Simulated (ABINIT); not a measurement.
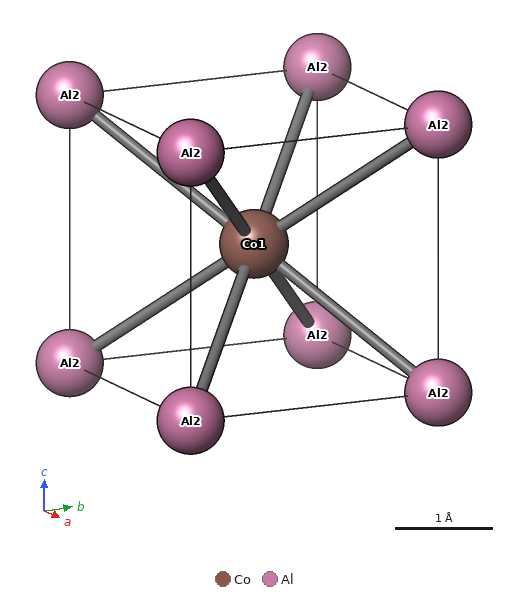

Figure 1. The structure as given in the input (ball-and-stick view of the cell of the calculation, seen slightly off an axis; atoms are numbered from 1 in the order of the input). An atom can appear more than once, as a periodic image. Near neighbours in the periodic cell (some may lie outside the picture): Co has 8 Al at 2.47 Å; Al has 8 Co at 2.47 Å.

**AlCo: phonon calculation (part 1 of 3)**

- system: AlCo (2 atoms in the cell)
- method: Kohn-Sham DFT of a periodic cell, PW91, DFT+U, unnamed-code PAW PBE default generated set, frozen core, spin-polarised (ABINIT 10.8.3)

The structure derives from a Materials Project entry.

### Input
```
# Datasets
ndtset 2

# Pseudopotentials
pp_dirpath "./"
pseudos "Co.GGA_PBE-dft.xml, Al.GGA_PBE-dft.xml"

# Structure
acell 3*1.0 Angstrom
rprim
     2.8520928100     0.0000000000     0.0000000000
     0.0000000000     2.8520928100     0.0000000000
     0.0000000000     0.0000000000     2.8520928100
ntypat 2
znucl 27 13
natom 2
typat 1 2
chkprim 0
chksymtnons 0
tolsym 1.0e-6
xred
            1/2            1/2            1/2
            0.0            0.0            0.0

# Plane-wave basis
ecut 16.0
pawecutdg 32.0
pawxcdev 0
pawovlp 30
ecutsm 0.5

# k points
ngkpt 8 8 8
nshiftk 1
shiftk 0.0 0.0 0.0

# Exchange and correlation
ixc -109134

# Bands and occupations
nband 19
occopt 7
tsmear 0.272 eV

# Spin
nsppol 2
spinat
     0.0000000000     0.0000000000     2.0000000000
     0.0000000000     0.0000000000     0.0000000000

# DFT+U
usepawu 2
lpawu 2 -1
upawu 5.0 0.0 eV
jpawu 0.0 0.0 eV

# SCF cycle
nstep 80

# Output
prteig 0
prtebands 0
prtwf 0
prtden 0
prtpot 0

# Dataset 1: ground state
kptopt1 1
tolvrs1 1.0e-11
prtwf1 1
tolwfr1 1.0e-14
nbdbuf1 4
nline1 6

# Dataset 2: response at q = 0 to atomic displacements
rfphon2 1
rfatpol2 1 2
rfdir2 1 1 1
getwfk2 1
kptopt2 2
nqpt2 1
qpt2 0.0 0.0 0.0
tolvrs2 1.0e-6
```

### File mrgddb.in
```
merged_DDB
AlCo
2
runo_DS1_DDB
runo_DS2_DDB
```

### File anaddb.abi
```
ddb_filepath "merged_DDB"
output_file "anaddb.abo"
outdata_prefix "ana"
asr 1
chneut 0
dipdip 0
dieflag 0
enunit 0
eivec 1
nph1l 1
qph1l 0.0 0.0 0.0 1.0
```

Command:
```bash
abinit run.abi > log 2>&1
mrgddb < mrgddb.in > mrgddb.log 2>&1
anaddb anaddb.abi > anaddb.log 2>&1
```

### Log
```
.Version 10.8.3 of ABINIT
 DATASET    1 : space group Pm -3 m (#221); Bravais cP (primitive cubic)
================================================================================
 Values of the parameters that define the memory need for DATASET  1.
     intxc =       0    ionmov =       0      iscf =      17    lmnmax =      31
     lnmax =       9     mgfft =      20  mpssoang =       4    mqgrid =    3001
     natom =       2  nloc_mem =       2    nspden =       2   nspinor =       1
    nsppol =       2      nsym =      48    n1xccc =       1    ntypat =       2
    occopt =       7   xclevel =       2
       mpw =         492          nfft =        8000          nkpt =          35
 PAW method is used; the additional fine FFT grid is defined by:
   mgfftf=        30    nfftf =     27000
================================================================================
================================================================================

 DATASET    2 : space group Pm -3 m (#221); Bravais cP (primitive cubic)
================================================================================
 Values of the parameters that define the memory need for DATASET  2 (RF).
     intxc =       0      iscf =       7    lmnmax =      31     lnmax =       9
     mgfft =      20  mpssoang =       4    mqgrid =    3001     natom =       2
  nloc_mem =       2    nspden =       2   nspinor =       1    nsppol =       2
      nsym =      48    n1xccc =       1    ntypat =       2    occopt =       7
   xclevel =       2
      nfft =        8000          nkpt =         260
================================================================================
================================================================================

--------------------------------------------------------------------------------
------------- Echo of variables that govern the present computation ------------
--------------------------------------------------------------------------------
 -outvars: echo values of preprocessed input variables --------
            acell      1.8897261259E+00  1.8897261259E+00  1.8897261259E+00 Bohr
              amu      5.89332000E+01  2.69815390E+01
          chkprim           0
      chksymtnons           0
             ecut      1.60000000E+01 Hartree
           ecutsm      5.00000000E-01 Hartree
           getwfk1          0
           getwfk2          1
             iscf1         17
             iscf2          7
                       outvar_i_n : Printing only first  50 k-points.
              ixc     -109134
           jdtset        1    2
                       outvar_i_n : Printing only first  50 k-points.
           kptopt1          1
           kptopt2          2
         kptrlatt        8    0    0      0    8    0      0    0    8
          kptrlen      4.31173944E+01
            lpawu           2      -1
            natom           2
            nband1         19
            nband2         19
           nbdbuf1          4
           nbdbuf2          2
           ndtset           2
            ngfft          20      20      20
          ngfftdg          30      30      30
             nkpt1         35
             nkpt2        260
            nline1          6
            nline2          4
             nqpt1          0
             nqpt2          1
           nspden           2
           nsppol           2
            nstep          80
             nsym          48
           ntypat           2
                       prtocc : prtvol=0, do not print more k-points.
                       1.000000  1.000000  1.000000  1.000000  1.000000  1.000000
                       1.000000  1.000000  1.000000  1.000000  0.000000  0.000000
                       0.000000  0.000000  0.000000  0.000000  0.000000  0.000000
                       0.000000
                       1.000000  1.000000  1.000000  1.000000  1.000000  1.000000
                       1.000000  1.000000  1.000000  1.000000  0.000000  0.000000
                       0.000000  0.000000  0.000000  0.000000  0.000000  0.000000
                       0.000000
                       1.000000  1.000000  1.000000  1.000000  1.000000  1.000000
                       1.000000  1.000000  1.000000  1.000000  0.000000  0.000000
                       0.000000  0.000000  0.000000  0.000000  0.000000  0.000000
                       0.000000
                       1.000000  1.000000  1.000000  1.000000  1.000000  1.000000
                       1.000000  1.000000  1.000000  1.000000  0.000000  0.000000
                       0.000000  0.000000  0.000000  0.000000  0.000000  0.000000
                       0.000000
                       1.000000  1.000000  1.000000  1.000000  1.000000  1.000000
                       1.000000  1.000000  1.000000  1.000000  0.000000  0.000000
                       0.000000  0.000000  0.000000  0.000000  0.000000  0.000000
                       0.000000
                       1.000000  1.000000  1.000000  1.000000  1.000000  1.000000
                       1.000000  1.000000  1.000000  1.000000  0.000000  0.000000
                       0.000000  0.000000  0.000000  0.000000  0.000000  0.000000
                       0.000000
                       1.000000  1.000000  1.000000  1.000000  1.000000  1.000000
                       1.000000  1.000000  1.000000  1.000000  0.000000  0.000000
                       0.000000  0.000000  0.000000  0.000000  0.000000  0.000000
                       0.000000
                       1.000000  1.000000  1.000000  1.000000  1.000000  1.000000
                       1.000000  1.000000  1.000000  1.000000  0.000000  0.000000
                       0.000000  0.000000  0.000000  0.000000  0.000000  0.000000
                       0.000000
                       1.000000  1.000000  1.000000  1.000000  1.000000  1.000000
                       1.000000  1.000000  1.000000  1.000000  0.000000  0.000000
                       0.000000  0.000000  0.000000  0.000000  0.000000  0.000000
                       0.000000
                       1.000000  1.000000  1.000000  1.000000  1.000000  1.000000
                       1.000000  1.000000  1.000000  1.000000  0.000000  0.000000
                       0.000000  0.000000  0.000000  0.000000  0.000000  0.000000
                       0.000000
                       1.000000  1.000000  1.000000  1.000000  1.000000  1.000000
                       1.000000  1.000000  1.000000  1.000000  0.000000  0.000000
                       0.000000  0.000000  0.000000  0.000000  0.000000  0.000000
                       0.000000
                       1.000000  1.000000  1.000000  1.000000  1.000000  1.000000
                       1.000000  1.000000  1.000000  1.000000  0.000000  0.000000
                       0.000000  0.000000  0.000000  0.000000  0.000000  0.000000
                       0.000000
                       1.000000  1.000000  1.000000  1.000000  1.000000  1.000000
                       1.000000  1.000000  1.000000  1.000000  0.000000  0.000000
                       0.000000  0.000000  0.000000  0.000000  0.000000  0.000000
                       0.000000
                       1.000000  1.000000  1.000000  1.000000  1.000000  1.000000
                       1.000000  1.000000  1.000000  1.000000  0.000000  0.000000
                       0.000000  0.000000  0.000000  0.000000  0.000000  0.000000
                       0.000000
                       1.000000  1.000000  1.000000  1.000000  1.000000  1.000000
                       1.000000  1.000000  1.000000  1.000000  0.000000  0.000000
                       0.000000  0.000000  0.000000  0.000000  0.000000  0.000000
                       0.000000
                       1.000000  1.000000  1.000000  1.000000  1.000000  1.000000
                       1.000000  1.000000  1.000000  1.000000  0.000000  0.000000
                       0.000000  0.000000  0.000000  0.000000  0.000000  0.000000
                       0.000000
                       1.000000  1.000000  1.000000  1.000000  1.000000  1.000000
                       1.000000  1.000000  1.000000  1.000000  0.000000  0.000000
                       0.000000  0.000000  0.000000  0.000000  0.000000  0.000000
                       0.000000
                       1.000000  1.000000  1.000000  1.000000  1.000000  1.000000
                       1.000000  1.000000  1.000000  1.000000  0.000000  0.000000
                       0.000000  0.000000  0.000000  0.000000  0.000000  0.000000
                       0.000000
                       1.000000  1.000000  1.000000  1.000000  1.000000  1.000000
                       1.000000  1.000000  1.000000  1.000000  0.000000  0.000000
                       0.000000  0.000000  0.000000  0.000000  0.000000  0.000000
                       0.000000
                       1.000000  1.000000  1.000000  1.000000  1.000000  1.000000
                       1.000000  1.000000  1.000000  1.000000  0.000000  0.000000
                       0.000000  0.000000  0.000000  0.000000  0.000000  0.000000
                       0.000000
                       1.000000  1.000000  1.000000  1.000000  1.000000  1.000000
                       1.000000  1.000000  1.000000  1.000000  0.000000  0.000000
                       0.000000  0.000000  0.000000  0.000000  0.000000  0.000000
                       0.000000
                       1.000000  1.000000  1.000000  1.000000  1.000000  1.000000
                       1.000000  1.000000  1.000000  1.000000  0.000000  0.000000
                       0.000000  0.000000  0.000000  0.000000  0.000000  0.000000
                       0.000000
                       1.000000  1.000000  1.000000  1.000000  1.000000  1.000000
                       1.000000  1.000000  1.000000  1.000000  0.000000  0.000000
                       0.000000  0.000000  0.000000  0.000000  0.000000  0.000000
                       0.000000
                       1.000000  1.000000  1.000000  1.000000  1.000000  1.000000
                       1.000000  1.000000  1.000000  1.000000  0.000000  0.000000
                       0.000000  0.000000  0.000000  0.000000  0.000000  0.000000
                       0.000000
                       1.000000  1.000000  1.000000  1.000000  1.000000  1.000000
                       1.000000  1.000000  1.000000  1.000000  0.000000  0.000000
                       0.000000  0.000000  0.000000  0.000000  0.000000  0.000000
                       0.000000
                       1.000000  1.000000  1.000000  1.000000  1.000000  1.000000
                       1.000000  1.000000  1.000000  1.000000  0.000000  0.000000
                       0.000000  0.000000  0.000000  0.000000  0.000000  0.000000
                       0.000000
                       1.000000  1.000000  1.000000  1.000000  1.000000  1.000000
                       1.000000  1.000000  1.000000  1.000000  0.000000  0.000000
                       0.000000  0.000000  0.000000  0.000000  0.000000  0.000000
                       0.000000
                       1.000000  1.000000  1.000000  1.000000  1.000000  1.000000
                       1.000000  1.000000  1.000000  1.000000  0.000000  0.000000
                       0.000000  0.000000  0.000000  0.000000  0.000000  0.000000
                       0.000000
                       1.000000  1.000000  1.000000  1.000000  1.000000  1.000000
                       1.000000  1.000000  1.000000  1.000000  0.000000  0.000000
                       0.000000  0.000000  0.000000  0.000000  0.000000  0.000000
                       0.000000
                       1.000000  1.000000  1.000000  1.000000  1.000000  1.000000
                       1.000000  1.000000  1.000000  1.000000  0.000000  0.000000
                       0.000000  0.000000  0.000000  0.000000  0.000000  0.000000
                       0.000000
                       1.000000  1.000000  1.000000  1.000000  1.000000  1.000000
                       1.000000  1.000000  1.000000  1.000000  0.000000  0.000000
                       0.000000  0.000000  0.000000  0.000000  0.000000  0.000000
                       0.000000
                       1.000000  1.000000  1.000000  1.000000  1.000000  1.000000
                       1.000000  1.000000  1.000000  1.000000  0.000000  0.000000
                       0.000000  0.000000  0.000000  0.000000  0.000000  0.000000
                       0.000000
                       1.000000  1.000000  1.000000  1.000000  1.000000  1.000000
                       1.000000  1.000000  1.000000  1.000000  0.000000  0.000000
                       0.000000  0.000000  0.000000  0.000000  0.000000  0.000000
                       0.000000
                       1.000000  1.000000  1.000000  1.000000  1.000000  1.000000
                       1.000000  1.000000  1.000000  1.000000  0.000000  0.000000
                       0.000000  0.000000  0.000000  0.000000  0.000000  0.000000
                       0.000000
                       1.000000  1.000000  1.000000  1.000000  1.000000  1.000000
                       1.000000  1.000000  1.000000  1.000000  0.000000  0.000000
                       0.000000  0.000000  0.000000  0.000000  0.000000  0.000000
                       0.000000
                       1.000000  1.000000  1.000000  1.000000  1.000000  1.000000
                       1.000000  1.000000  1.000000  1.000000  0.000000  0.000000
                       0.000000  0.000000  0.000000  0.000000  0.000000  0.000000
                       0.000000
                       1.000000  1.000000  1.000000  1.000000  1.000000  1.000000
                       1.000000  1.000000  1.000000  1.000000  0.000000  0.000000
                       0.000000  0.000000  0.000000  0.000000  0.000000  0.000000
                       0.000000
                       1.000000  1.000000  1.000000  1.000000  1.000000  1.000000
                       1.000000  1.000000  1.000000  1.000000  0.000000  0.000000
                       0.000000  0.000000  0.000000  0.000000  0.000000  0.000000
                       0.000000
                       1.000000  1.000000  1.000000  1.000000  1.000000  1.000000
                       1.000000  1.000000  1.000000  1.000000  0.000000  0.000000
                       0.000000  0.000000  0.000000  0.000000  0.000000  0.000000
                       0.000000
                       1.000000  1.000000  1.000000  1.000000  1.000000  1.000000
                       1.000000  1.000000  1.000000  1.000000  0.000000  0.000000
                       0.000000  0.000000  0.000000  0.000000  0.000000  0.000000
                       0.000000
                       1.000000  1.000000  1.000000  1.000000  1.000000  1.000000
                       1.000000  1.000000  1.000000  1.000000  0.000000  0.000000
                       0.000000  0.000000  0.000000  0.000000  0.000000  0.000000
                       0.000000
                       1.000000  1.000000  1.000000  1.000000  1.000000  1.000000
                       1.000000  1.000000  1.000000  1.000000  0.000000  0.000000
                       0.000000  0.000000  0.000000  0.000000  0.000000  0.000000
                       0.000000
                       1.000000  1.000000  1.000000  1.000000  1.000000  1.000000
```
